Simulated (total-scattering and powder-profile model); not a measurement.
# FeBO₃: G(r) from the crystal structure

FeBO₃ in the trigonal space group R3̄c; a = 4.626 Å and c = 14.493 Å. G(r) = 4πr(ρ(r) − ρ₀) was simulated for X-rays from the atoms' positions and thermal motion, cut at Q = 20 Å⁻¹ as a measurement would be.

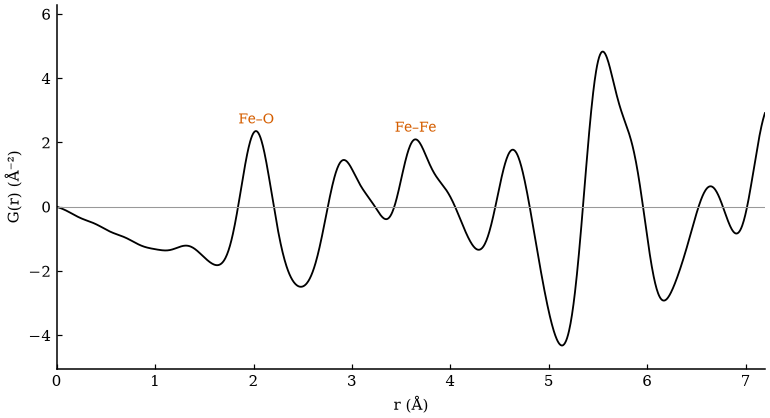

B–O pairs make the first peak, at 1.31 Å. In the structure B has three O neighbours at 1.38 Å. Next come Fe–O pairs at 2.03 Å. With X-rays a pair counts by the product of its electrons: Fe–Fe weighs 27 times as much as B–B. Below the first distance there are no pairs, so G(r) falls along −4πρ₀r, here with ρ₀ = 0.112 atoms/Å³.

| pair | distance (Å) | neighbours per first atom |
| --- | --- | --- |
| B–O | 1.38 | 3 |
| Fe–O | 2.03 | 6 |
| O–O | 2.39 | 2 |
| O–O | 2.80 to 2.91 | 10 |
| B–O | 2.91 | 6 |
| Fe–B | 2.93 | 6 |
| Fe–O | 3.24 | 6 |
